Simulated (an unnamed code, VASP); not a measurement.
**Fe (Iron-alpha) in two plane-wave programs**

Wanted: the spread between two codes on one cell, functional and k mesh.

Program: the unnamed code. Level of theory: plane waves, with VASP 6.6.1 beside it; relaxation of cell and atoms at r2SCAN with rVV10. Results are calculated unless marked as measured.

### Step 1. Starting point

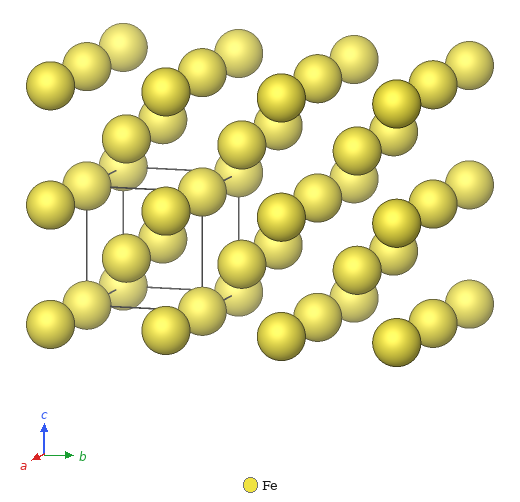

The cell as given, slightly off an axis (iron yellow). 2×3×2 cells are drawn. This picture shows the conventional cell, with its axes. Some periodic images of atoms are drawn too.

Coordinates:

```cif
data_structure
_symmetry_space_group_name_H-M 'P 1'
_symmetry_Int_Tables_number 1
_cell_length_a 2.4825
_cell_length_b 2.4825
_cell_length_c 2.4825
_cell_angle_alpha 109.471
_cell_angle_beta 109.471
_cell_angle_gamma 109.471
_cell_volume 11.78
loop_
_atom_site_label
_atom_site_type_symbol
_atom_site_fract_x
_atom_site_fract_y
_atom_site_fract_z
_atom_site_occupancy
Fe1 Fe 0.00000 0.00000 0.00000 1
```

### Step 2. VASP: relaxation of cell and atoms, r2SCAN with rVV10

The relaxed volume is the usual yardstick between codes: its relative difference is about their pressure difference at one cell divided by the bulk modulus.

Lines of VASP's logs that name or quote its potential files are left out.

INCAR

```
SYSTEM = Fe
PREC = Accurate
ENCUT = 520
EDIFF = 1E-06
NELM = 100
ISMEAR = -1
SIGMA = 0.05
LREAL = .FALSE.
ALGO = Normal
METAGGA = R2SCAN
LUSE_VDW = .TRUE.
IVDW_NL = 2
BPARAM = 11.95
CPARAM = 0.0093
LASPH = .TRUE.
NBANDS = 12
ISPIN = 2
MAGMOM = 2.21
LMAXMIX = 4
LORBIT = 11
LWAVE = .FALSE.
LCHARG = .FALSE.
KPAR = 4
IBRION = 2
NSW = 60
ISIF = 3
EDIFFG = -0.01
```

POSCAR

```
Fe
1.0
   -1.4332500000      1.4332500000      1.4332500000
    1.4332500000     -1.4332500000      1.4332500000
    1.4332500000      1.4332500000     -1.4332500000
Fe
1
Direct
    0.0000000000      0.0000000000      0.0000000000
```

KPOINTS

```
Automatic mesh
0
Gamma
11 11 11
0 0 0
```

Potentials, in the order of the species: Fe (PBE family, release 64).

On the command line:

```bash
> mpirun -np 4 vasp_std
```

Numbers of over 12 decimals in the logs are rounded to 6 here.

The log of the run:

```text
[banner, memory and clock lines left out]
running    4 mpi-ranks, on    1 nodes
 distrk:  each k-point on    1 cores,    4 groups
 distr:  one band on    1 cores,    1 groups

 POSCAR found type information on POSCAR Fe
 POSCAR found :  1 types and       1 ions
|                                                                             |
|               ----> ADVICE to this user running VASP <----                  |
|                                                                             |
|     You have switched on vdW-DFT.                                           |
|     This routine was written and supplied by Jiri Klimes. We recommend      |
|     that you carefully read and cite the following publications:            |
|       J. Klimes, D.R. Bowler, A. Michelides                                 |
|          J. Phys.: Cond Matt. 22 022201 (2010)                              |
|       J. Klimes, D.R. Bowler, A. Michelides                                 |
|          Phys. Rev. B. 83, 195131 (2011)                                    |
|     and references therein.                                                 |
|                                                                             |

|                                                                             |
|               ----> ADVICE to this user running VASP <----                  |
|                                                                             |
|     You enforced a specific xc type in the INCAR file but a different       |
|     [... a line on the potential file left out ...]
|     I HOPE YOU KNOW WHAT YOU ARE DOING!                                     |
|                                                                             |

 LDA part: xc-table for (None), standard interpolation
 POSCAR, INCAR and KPOINTS ok, starting setup
 FFT: planning ... GRIDC
 FFT: planning ... GRID_SOFT
 FFT: planning ... GRID
 WAVECAR not read
 entering main loop
       N       E                     dE             d eps       ncg     rms          rms(c)
Total rVV10 correction in eV:      0.2047004     9.9637552
Total rVV10 correction in eV:      0.2047004     9.9637552
Total rVV10 correction in eV:      0.2047004     9.9637552
Total rVV10 correction in eV:      0.2047004     9.9637552
DAV:   1     0.160256219870E+02    0.16026E+02   -0.40731E+03  2832   0.847E+02
DAV:   2    -0.150737896163E+02   -0.31099E+02   -0.28572E+02  2776   0.139E+02
DAV:   3    -0.159609917690E+02   -0.88720E+00   -0.87924E+00  3112   0.270E+01
DAV:   4    -0.159650672829E+02   -0.40755E-02   -0.40750E-02  3000   0.165E+00
DAV:   5    -0.159650966274E+02   -0.29345E-04   -0.29343E-04  3112   0.144E-01    0.124E+01
Total rVV10 correction in eV:      0.1800533     9.9637550
Total rVV10 correction in eV:      0.1800533     9.9637550
Total rVV10 correction in eV:      0.1800533     9.9637550
Total rVV10 correction in eV:      0.1800533     9.9637550
DAV:   6    -0.142093435566E+02    0.17558E+01   -0.17552E+01  3192   0.570E+01    0.830E+00
Total rVV10 correction in eV:      0.1853504     9.9637549
Total rVV10 correction in eV:      0.1853504     9.9637549
Total rVV10 correction in eV:      0.1853504     9.9637549
Total rVV10 correction in eV:      0.1853504     9.9637549
DAV:   7    -0.141334847642E+02    0.75859E-01   -0.18243E+00  3184   0.154E+01    0.470E+00
Total rVV10 correction in eV:      0.1843370     9.9637550
Total rVV10 correction in eV:      0.1843370     9.9637550
Total rVV10 correction in eV:      0.1843370     9.9637550
Total rVV10 correction in eV:      0.1843370     9.9637550
DAV:   8    -0.141860001728E+02   -0.52515E-01   -0.11587E-01  3360   0.265E+00    0.237E+00
Total rVV10 correction in eV:      0.1822861     9.9637550
Total rVV10 correction in eV:      0.1822861     9.9637550
Total rVV10 correction in eV:      0.1822861     9.9637550
Total rVV10 correction in eV:      0.1822861     9.9637550
DAV:   9    -0.141739209710E+02    0.12079E-01   -0.12510E-01  3120   0.276E+00    0.104E+00
Total rVV10 correction in eV:      0.1816629     9.9637550
Total rVV10 correction in eV:      0.1816629     9.9637550
Total rVV10 correction in eV:      0.1816629     9.9637550
Total rVV10 correction in eV:      0.1816629     9.9637550
DAV:  10    -0.141769190988E+02   -0.29981E-02   -0.96724E-02  3024   0.281E+00    0.682E-01
Total rVV10 correction in eV:      0.1816817     9.9637550
Total rVV10 correction in eV:      0.1816817     9.9637550
Total rVV10 correction in eV:      0.1816817     9.9637550
Total rVV10 correction in eV:      0.1816817     9.9637550
DAV:  11    -0.141837657299E+02   -0.68466E-02   -0.11561E-02  2944   0.108E+00    0.113E-01
Total rVV10 correction in eV:      0.1817175     9.9637550
Total rVV10 correction in eV:      0.1817175     9.9637550
Total rVV10 correction in eV:      0.1817175     9.9637550
Total rVV10 correction in eV:      0.1817175     9.9637550
DAV:  12    -0.141837556825E+02    0.10047E-04   -0.57454E-05  3032   0.750E-02    0.711E-02
Total rVV10 correction in eV:      0.1817213     9.9637550
Total rVV10 correction in eV:      0.1817213     9.9637550
Total rVV10 correction in eV:      0.1817213     9.9637550
Total rVV10 correction in eV:      0.1817213     9.9637550
DAV:  13    -0.141837820938E+02   -0.26411E-04   -0.41552E-05  3208   0.501E-02    0.370E-02
[...]
Total rVV10 correction in eV:      0.1776646     9.9637561
Total rVV10 correction in eV:      0.1776646     9.9637561
Total rVV10 correction in eV:      0.1776646     9.9637561
Total rVV10 correction in eV:      0.1776646     9.9637561
DAV:   3    -0.141845000805E+02    0.50245E-03   -0.18038E-02  3088   0.165E+00    0.104E+00
Total rVV10 correction in eV:      0.1778206     9.9637561
Total rVV10 correction in eV:      0.1778206     9.9637561
Total rVV10 correction in eV:      0.1778206     9.9637561
Total rVV10 correction in eV:      0.1778206     9.9637561
DAV:   4    -0.141836477513E+02    0.85233E-03   -0.75005E-04  3148   0.348E-01    0.245E-01
Total rVV10 correction in eV:      0.1779225     9.9637561
Total rVV10 correction in eV:      0.1779225     9.9637561
Total rVV10 correction in eV:      0.1779225     9.9637561
Total rVV10 correction in eV:      0.1779225     9.9637561
DAV:   5    -0.141829229121E+02    0.72484E-03   -0.11167E-03  3160   0.228E-01    0.337E-02
Total rVV10 correction in eV:      0.1779373     9.9637561
Total rVV10 correction in eV:      0.1779373     9.9637561
Total rVV10 correction in eV:      0.1779373     9.9637561
Total rVV10 correction in eV:      0.1779373     9.9637561
DAV:   6    -0.141829569265E+02   -0.34014E-04   -0.61911E-05  2852   0.540E-02    0.215E-02
Total rVV10 correction in eV:      0.1779758     9.9637561
Total rVV10 correction in eV:      0.1779758     9.9637561
Total rVV10 correction in eV:      0.1779758     9.9637561
Total rVV10 correction in eV:      0.1779758     9.9637561
DAV:   7    -0.141829556077E+02    0.13188E-05   -0.20382E-05  3024   0.449E-02    0.130E-02
Total rVV10 correction in eV:      0.1779765     9.9637561
Total rVV10 correction in eV:      0.1779765     9.9637561
Total rVV10 correction in eV:      0.1779765     9.9637561
Total rVV10 correction in eV:      0.1779765     9.9637561
DAV:   8    -0.141829545937E+02    0.10140E-05   -0.57119E-06  3004   0.221E-02    0.320E-03
Total rVV10 correction in eV:      0.1779814     9.9637561
Total rVV10 correction in eV:      0.1779814     9.9637561
Total rVV10 correction in eV:      0.1779814     9.9637561
Total rVV10 correction in eV:      0.1779814     9.9637561
DAV:   9    -0.141829548694E+02   -0.27570E-06   -0.45437E-07  1428   0.566E-03
Total rVV10 correction in eV:      0.1779822     9.9637561
Total rVV10 correction in eV:      0.1779822     9.9637561
Total rVV10 correction in eV:      0.1779822     9.9637561
Total rVV10 correction in eV:      0.1779822     9.9637561
Total rVV10 correction in eV:      0.1779820     9.9637561
Total rVV10 correction in eV:      0.1779820     9.9637561
Total rVV10 correction in eV:      0.1779820     9.9637561
Total rVV10 correction in eV:      0.1779820     9.9637561
   2 F= -.14182955E+02 E0= -.14180304E+02  d E =0.836592E-03  mag=     2.6087
 trial-energy change:    0.000837  1 .order    0.001035   -0.007248    0.009319
 step:   0.4553(harm=  0.4375)  dis= 0.00000  next Energy=   -14.185460 (dE=-0.167E-02)
 bond charge predicted
       N       E                     dE             d eps       ncg     rms          rms(c)
Total rVV10 correction in eV:      0.1785034     9.9637561
Total rVV10 correction in eV:      0.1785034     9.9637561
Total rVV10 correction in eV:      0.1785034     9.9637561
Total rVV10 correction in eV:      0.1785034     9.9637561
DAV:   1    -0.142076026068E+02   -0.24648E-01   -0.43509E-01  3052   0.100E+01    0.143E+00
Total rVV10 correction in eV:      0.1807306     9.9637556
Total rVV10 correction in eV:      0.1807306     9.9637556
Total rVV10 correction in eV:      0.1807306     9.9637556
Total rVV10 correction in eV:      0.1807306     9.9637556
DAV:   2    -0.141866397534E+02    0.20963E-01   -0.17395E-01  3088   0.513E+00    0.150E+00
Total rVV10 correction in eV:      0.1802308     9.9637556
Total rVV10 correction in eV:      0.1802308     9.9637556
Total rVV10 correction in eV:      0.1802308     9.9637556
Total rVV10 correction in eV:      0.1802308     9.9637556
DAV:   3    -0.141859719391E+02    0.66781E-03   -0.68357E-03  3084   0.105E+00    0.574E-01
Total rVV10 correction in eV:      0.1801300     9.9637556
Total rVV10 correction in eV:      0.1801300     9.9637556
Total rVV10 correction in eV:      0.1801300     9.9637556
Total rVV10 correction in eV:      0.1801300     9.9637556
DAV:   4    -0.141856681102E+02    0.30383E-03   -0.23677E-04  3132   0.224E-01    0.144E-01
Total rVV10 correction in eV:      0.1800604     9.9637556
Total rVV10 correction in eV:      0.1800604     9.9637556
Total rVV10 correction in eV:      0.1800604     9.9637556
Total rVV10 correction in eV:      0.1800604     9.9637556
DAV:   5    -0.141854602753E+02    0.20783E-03   -0.26121E-04  2972   0.137E-01    0.300E-02
Total rVV10 correction in eV:      0.1800606     9.9637556
Total rVV10 correction in eV:      0.1800606     9.9637556
Total rVV10 correction in eV:      0.1800606     9.9637556
Total rVV10 correction in eV:      0.1800606     9.9637556
DAV:   6    -0.141854673739E+02   -0.70986E-05   -0.96461E-06  2980   0.363E-02    0.134E-02
Total rVV10 correction in eV:      0.1800418     9.9637556
Total rVV10 correction in eV:      0.1800418     9.9637556
Total rVV10 correction in eV:      0.1800418     9.9637556
Total rVV10 correction in eV:      0.1800418     9.9637556
DAV:   7    -0.141854698375E+02   -0.24636E-05   -0.85042E-07  1712   0.946E-03    0.311E-03
Total rVV10 correction in eV:      0.1800392     9.9637556
Total rVV10 correction in eV:      0.1800392     9.9637556
Total rVV10 correction in eV:      0.1800392     9.9637556
Total rVV10 correction in eV:      0.1800392     9.9637556
DAV:   8    -0.141854705835E+02   -0.74600E-06   -0.33741E-07  1588   0.505E-03
Total rVV10 correction in eV:      0.1800383     9.9637556
Total rVV10 correction in eV:      0.1800383     9.9637556
Total rVV10 correction in eV:      0.1800383     9.9637556
Total rVV10 correction in eV:      0.1800383     9.9637556
Total rVV10 correction in eV:      0.1800385     9.9637556
Total rVV10 correction in eV:      0.1800385     9.9637556
Total rVV10 correction in eV:      0.1800385     9.9637556
Total rVV10 correction in eV:      0.1800385     9.9637556
   3 F= -.14185471E+02 E0= -.14182785E+02  d E =-.167912E-02  mag=     2.6090
 curvature:  -0.22 expect dE=-0.174E-06 dE for cont linesearch -0.174E-06
 trial: gam= 0.00000 g(F)=  0.610E-62 g(S)=  0.796E-06 ort =-0.759E-04 (trialstep = 0.891E+00)
 search vector abs. value=  0.796E-06
 reached required accuracy - stopping structural energy minimisation
```

From OUTCAR (step 2):

```text
ion  position               nearest neighbor table
   1  0.000  0.000  0.000-

  LATTYP: Found a body centered cubic cell.
 ALAT       =     2.8665000000

 Subroutine GETGRP returns: Found 48 space group operations
 (whereof 48 operations were pure point group operations)

The static configuration has the point symmetry O_h .

 Found     56 irreducible k-points:

   k-points           NKPTS =     56   k-points in BZ     NKDIM =     56   number of bands    NBANDS=     12

   dimension x,y,z NGX =    18 NGY =   18 NGZ =   18
   dimension x,y,z NGXF=    36 NGYF=   36 NGZF=   36

   ENCUT  =  520.0 eV  38.22 Ry    6.18 a.u.   4.62  4.62  4.62*2*pi/ulx,y,z

   NELECT =       8.0000    total number of electrons

 k-points in reciprocal lattice and weights: Automatic mesh
   0.00000000  0.00000000  0.00000000       0.001
   0.09090909  0.00000000  0.00000000       0.009
   0.18181818  0.00000000  0.00000000       0.009
   0.27272727  0.00000000  0.00000000       0.009
   0.36363636  0.00000000  0.00000000       0.009
   0.45454545  0.00000000  0.00000000       0.009
   0.09090909  0.09090909  0.00000000       0.018
   0.18181818  0.09090909  0.00000000       0.036
   0.27272727  0.09090909  0.00000000       0.036
[...]
-0.45454545 -0.45454545  0.36363636       0.006
  -0.45454545  0.45454545  0.45454545       0.005

 average (electrostatic) potential at core
       1 -48.4690

 E-fermi :   5.5801

 spin component 1
 k-point     1 :       0.0000    0.0000    0.0000
  band No.  band energies     occupation
    ...
      2       2.5461      1.00000
      3       2.5462      1.00000
      4       2.5462      1.00000
      5       3.7720      1.00000
      6       3.7720      1.00000
      7      31.3933      0.00000
      8      31.3933      0.00000
      9      31.3933      0.00000
     10      36.3224      0.00000
     11      36.3224      0.00000
    ...

 k-point     2 :       0.0909    0.0000    0.0000
  band No.  band energies     occupation
    ...
      2       2.4606      1.00000
      3       2.5419      1.00000
      4       2.7239      1.00000
      5       3.6924      1.00000
      6       3.7788      1.00000
      7      29.1172      0.00000
      8      30.7769      0.00000
      9      31.0393      0.00000
     10      35.0846      0.00000
     11      35.4275      0.00000
    ...

 k-point     3 :       0.1818    0.0000    0.0000
  band No.  band energies     occupation
    ...
      2       2.2354      1.00000
      3       2.4996      1.00000
      4       3.2199      1.00000
      5       3.5847      1.00000
      6       3.8023      1.00000
      7      24.9014      0.00000
      8      28.9475      0.00000
      9      30.3749      0.00000
     10      32.0134      0.00000
     11      34.0718      0.00000
    ...

 k-point     4 :       0.2727    0.0000    0.0000
  band No.  band energies     occupation
    ...
      2       1.9497      1.00000
      3       2.6413      1.00000
      4       3.6301      1.00000
      5       3.8445      1.00000
      6       3.9189      1.00000
      7      20.4353      0.00000
      8      26.9518      0.00000
      9      29.3487      0.00000
     10      29.8040      0.00000
     11      33.3553      0.00000
    ...

 k-point     5 :       0.3636    0.0000    0.0000
  band No.  band energies     occupation
    ...
      2       1.6959      1.00000
      3       3.6047      1.00000
      4       3.8953      1.00000
      5       4.0075      1.00000
      6       4.6227      1.00000
      7      16.2907      0.00000
      8      25.4333      0.00000
      9      27.3199      0.00000
     10      29.4276      0.00000
     11      33.1394      0.00000
    ...

 k-point     6 :       0.4545    0.0000    0.0000
  band No.  band energies     occupation
      1       0.2005      1.00000
      2       1.5487      1.00000
      3       3.8002      1.00000
      4       3.9313      1.00000
      5       5.0758      0.99996
      6       5.7704      0.02175
      7      13.1723      0.00000
      8      24.6258      0.00000
      9      26.2000      0.00000
     10      29.2452      0.00000
    ...

  Total        0.0023445      0.0023445      0.0023445      0.0000000     -0.0000000      0.0000000
  in kB        0.3237094      0.3237094      0.3237094      0.0000000     -0.0000000      0.0000000
  external PRESSURE =       0.3237094 kB  Pullay stress =       0.0000000 kB

  energy-cutoff  :      520.00
  volume of cell :       11.60
      direct lattice vectors                 reciprocal lattice vectors
    -1.426203974  1.426203974  1.426203974     0.000000000  0.350580989  0.350580989
     1.426203974 -1.426203974  1.426203974     0.350580989  0.000000000  0.350580989
     1.426203974  1.426203974 -1.426203974     0.350580989  0.350580989  0.000000000

 POSITION                                       TOTAL-FORCE (eV/Angst)
 -----------------------------------------------------------------------------------
      0.00000      0.00000      0.00000         0.000000      0.000000      0.000000
 -----------------------------------------------------------------------------------
    total drift:                                0.000000     -0.000000      0.000000

  FREE ENERGIE OF THE ION-ELECTRON SYSTEM (eV)
  ---------------------------------------------------
  free  energy   TOTEN  =       -14.1854705835 eV

  energy  without entropy=      -14.1800991098  energy(sigma->0) =      -14.18278485

 reached required accuracy - stopping structural energy minimisation

 total charge
# of ion       s       p       d       tot
------------------------------------------
    1        0.484   0.560   6.184   7.228

 magnetization (x)
# of ion       s       p       d       tot
------------------------------------------
    1       -0.014  -0.121   2.811   2.676

[... 6 further parts left out ...]
```

CONTCAR:

```
Fe
   1.00000000000000
    -1.4262039744828772    1.4262039744828772    1.4262039744828772
     1.4262039744828772   -1.4262039744828772    1.4262039744828772
     1.4262039744828772    1.4262039744828772   -1.4262039744828772
  Fe
     1
Direct
     0.0000000000000000    0.0000000000000000    0.0000000000000000
```

(Part 1 of 2 ends here.)

[Lines on the potential files, build, host, timing and source positions are cut from VASP's logs without a mark.]

[Logs are printed without paths, hosts, clocks, repeated set-up lines and the standing remarks that a program may print on its own settings, such as how far it seeks lower states.]

[Hosts, paths, dates, database ids (printed as entryN), source tags and the programs' standing remarks are cut or masked in the printed files.]
